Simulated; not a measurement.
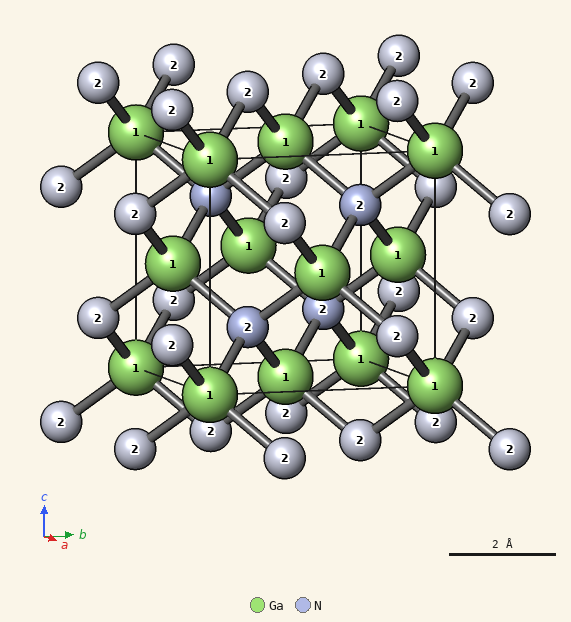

*The structure as given in the input (ball-and-stick view of the cell 4 times as large as that of the calculation, set on its symmetry axes, seen slightly off an axis; neighbours outside the cell are drawn fainter; atoms are numbered from 1 in the order of the input).*

Near neighbours in the crystal (not all of them lie inside the picture): Ga has 4 N at 1.95 Å; N has 4 Ga at 1.95 Å.

## Single-point calculation, with input and output: GaN

GaN (2 atoms in the cell), computed with DFT PBE, scalar-relativistic, plane waves, PAW, no spin polarisation.

The structure derives from a Materials Project entry. Figures and captions count atoms from 1; the log counts them from 0 in places.

## Input file
```yaml
crystal:
  lattice:
    - [0.0, 2.25350061, 2.25350061]
    - [2.25350061, 0.0, 2.25350061]
    - [2.25350061, 2.25350061, 0.0]
  atoms:
    - { symbol: Ga, position: [0.0, 0.0, 0.0] }
    - { symbol: "N", position: [0.25, 0.25, 0.25] }
basis:
  ecutwfc: 420
kpoints:
  mp_grid: { grid: [8, 8, 8] }
hamiltonian:
  xc: pbe
scf:
  occupations: { method: gaussian, width: 0.1 }
output:
  forces: true
  stress: true
  eigenvalues: true
```

Machine: 8 threads of Intel Xeon @ 2.50GHz (Skylake/Cascade Lake), 189 GiB of memory available, shared host.

Launched with:
```bash
dft run input.yaml --threads 8 --pin off --max-ram 20480MiB --backend cpu --events-out ev --progress --plain --runs-dir out
```

## Log
```
Engine: dft, x86_64-unknown-linux-gnu
Pseudopotentials: kind: paw
Pseudopotential: Ga, paw, valence charge 13, recommended cutoff 420 eV (normal), Ga.paw
Pseudopotential: N, paw, valence charge 5, recommended cutoff 420 eV (normal), N.paw
Functional definition: PBE
  parameter kappa = 0.804
  parameter beta = 0.06672455060314922
  exchange = pbe_x(kappa = kappa, mu = beta*pi^2/3)
  correlation = pbe_c(beta = beta)
Crystal: 2 atoms, lattice volume = 22.888 Å³
Basis set: ecut = 420 eV, 459 PW (Γ), exchange–correlation on 48×48×48 points (8 copies of the dense FFT grid, shifted against one another)
Bands: 13, of which v1, the nominal top of the filled ones, is band 9 counted from 1 (8 counted from 0)
Symmetry: 24 space group operations
Space group: F-43m (ITA 216), of the structure as read, at distance tolerance 2.8e-5 Å
k-points: 29 of 512 (time reversal used)
Non-local potential: Ga, projectors of the file, l = 0: 2, l = 1: 2, l = 2: 3, l = 3: 1
Non-local potential: N, projectors of the file, l = 0: 2, l = 1: 2, l = 2: 1
PAW form: soft (Blöchl's): semilocal exchange-correlation on the pseudo side does not see the compensation charge
PAW one-centre angular grid: Ga, 590 points (default); XC on 64 Gauss nodes
PAW one-centre angular grid: N, 110 points (default); XC on 64 Gauss nodes
Initial density: superposition of atomic densities (neutral atoms: chi_scale 0, normalization atom), corrected by the library's trained network
Initial wavefunctions: pseudopotential atomic-orbital guess
Functional: x = pbe(κ = 0.804, μ = 0.2195149727645171), c = pbe(β = 0.06672455060314922)
SCF iter   1: F=—  HF=-4167.897419 eV  |F-HF|=—  |Δ(HF+E_count)|=         —  Δρ=6.19e-4  dr2=2.76e-5  ethr=1.77e-3  ⟨swp⟩=4.7  Hψ=1905  notcnv=0
preconditioner: auto → none  [insulator: Δε(μ)=1.714 eV  Ē_g=18.753 eV  σ=0.100 eV  W_gap=1.00  n_scr=8 (ndim 8)  ℏωp=32.9 eV  f_vac=0.001  D(μ)=0.00/eV (n_scr^D=0)  ε∞_Penn≈4.1]
SCF iter   2: F=—  HF=-4167.897720 eV  |F-HF|=—  |Δ(HF+E_count)|=   3.01e-4  Δρ=3.37e-4  dr2=8.75e-6  ethr=1.53e-7  ⟨swp⟩=2.8  Hψ=909  notcnv=0
SCF iter   3: F=—  HF=-4167.897763 eV  |F-HF|=—  |Δ(HF+E_count)|=   4.21e-5  Δρ=1.27e-4  dr2=1.25e-6  ethr=4.86e-8  ⟨swp⟩=2.0  Hψ=609  notcnv=0
SCF iter   4: F=—  HF=-4167.897770 eV  |F-HF|=—  |Δ(HF+E_count)|=   7.76e-6  Δρ=2.31e-5  dr2=9.92e-8  ethr=6.93e-9  ⟨swp⟩=2.0  Hψ=638  notcnv=0
iter 5 did not close the SCF: its close was put off for the readings that it lacked (scf_convergence_deferred on its scf_iter line)
SCF iter   5: F=-4167.897770 eV  HF=-4167.897770 eV  |F-HF|=2.12e-9  |Δ(HF+E_count)|=   4.83e-8  Δρ=1.04e-5  dr2=9.56e-9  ethr=5.51e-10  ⟨swp⟩=2.0  Hψ=638  notcnv=0
SCF iter   6: F=-4167.897770 eV  HF=-4167.897770 eV  |F-HF|=3.73e-11  |Δ(HF+E_count)|=   5.57e-9  Δρ=1.56e-6  dr2=2.14e-10  ethr=5.31e-11  ⟨swp⟩=2.0  Hψ=1257  notcnv=0
SCF 1 converged in 6 iterations: F = -4167.897770 eV  dr2 = 2.14e-10
  greatest PAW one-centre occupation: 0.995 electrons in one spin orbital (limit 2), on the Ga atom at site 0 (counted from 0), in its partial waves of l = 2
```

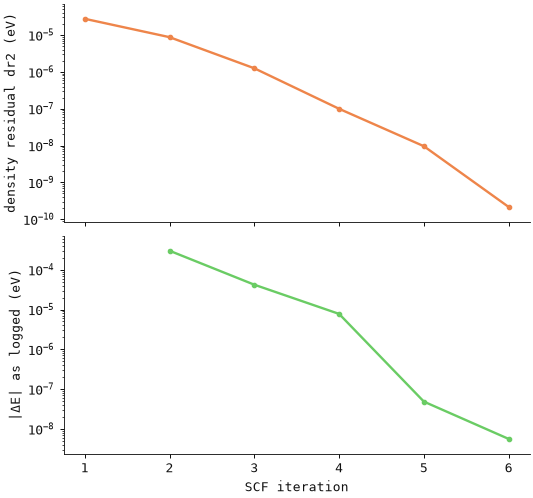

*Convergence of the self-consistent field: density residual dr2 and size of the energy change against the SCF iteration.*

The residual falls at every step.

```
SCF converged after 6 iterations
Free energy (F): -4167.897770 eV
Harris-Foulkes:  -4167.897770 eV  (|F-HF|=3.73e-11)
Internal energy: -4167.897770 eV  (E = F + TS)
E sigma→0 (E₀):  -4167.897770 eV
Fermi energy:    10.511978 eV
--- Per-component energies (eV) ---
  E_band       = -5.643154
  E_kinetic    = 247.132604
  E_local      = -1949.947068  (includes V_loc(G=0)·N_el)
  E_nonlocal   = 474.309610
  E_hartree    = 897.114773
  E_xc         = -128.818633
  E_vxc        = -134.162042  (∫ρ·V_xc dr)
  E_paw        = -2120.254243  (= ΣΔE_a)
  E_vpaw       = -437.205363  (= ΣTr[D̂ρ^β])
  E_aug_tail   = 0.000139  (compensation charges beyond the density's cutoff)
  E_ewald      = -1587.434952
  E_smearing   = -0.000000  (= −TS)
  E_closure    = 0.000000  (closes the sum)
  Σ components = -4167.897770   (vs F -4167.897770, Δ=0.00e0)
--- Forces (eV/Å), atoms counted from 1 ---
  atom   1  Ga     0.00000000    -0.00000000    -0.00000000
  atom   2  N     -0.00000000     0.00000000     0.00000000
  max |Σ_I F_I| component: 5.55e-17 eV/Å
--- Stress (GPa, compression-positive) ---
        5.020456      -0.000000      -0.000000
       -0.000000       5.020456       0.000000
       -0.000000       0.000000       5.020456
  P = ⅓ Tr σ = 5.0205 GPa (50.205 kbar)
--- Band table (eV; the first three rows and the last of 29) ---
  k-point 0: bands = ["-6.2809", "-3.8373", "-3.8373", "-3.8373", "-3.5203", "-3.5203", "9.6505", "9.6505", "9.6505", "11.3671", "19.9614", "19.9614", "19.9614"]
  k-point 1: bands = ["-6.1145", "-3.8169", "-3.8169", "-3.7717", "-3.5219", "-3.5219", "8.1221", "9.4891", "9.4891", "12.5183", "19.2543", "20.1978", "20.1978"]
  k-point 2: bands = ["-5.7463", "-3.7768", "-3.7768", "-3.5156", "-3.5156", "-3.4654", "5.7942", "9.1303", "9.1303", "13.7085", "18.4338", "20.4151", "20.4151"]
  k-point 28: bands = ["-5.2268", "-3.6903", "-3.6643", "-3.5115", "-3.5099", "-1.5450", "3.9562", "5.9590", "6.0143", "15.8706", "18.0351", "19.9149", "20.7605"]
```

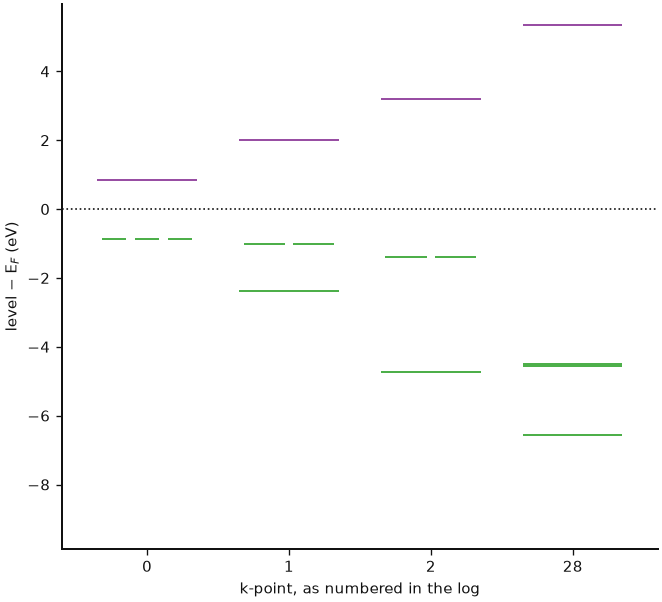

*Kohn–Sham levels near the Fermi level (dotted) at the few k-points that the log prints; levels within 0.02 eV of each other stand side by side.*

Among these points the highest filled and lowest empty levels are 1.72 eV apart, which is the gap on the mesh.

## Key numbers

| quantity | value |
| --- | --- |
| outcome | converged |
| space group (tolerance 0.01 Å) | F-43m (216) |
| electrons treated | 18 |
| free energy | −4167.8978 eV |
| Fermi energy | 10.512 eV |
| gap on the k-point mesh | 1.72 eV |
| pressure | 5.02 GPa |
| largest force (length of the vector) | under 0.001 eV/Å |
| wall time | 1.2 s (CPU time 3 s) |
| peak memory | 0.34 GiB |

## Notes

The cell is under a pressure of 5.0 GPa at this level, so it is not at its equilibrium volume.
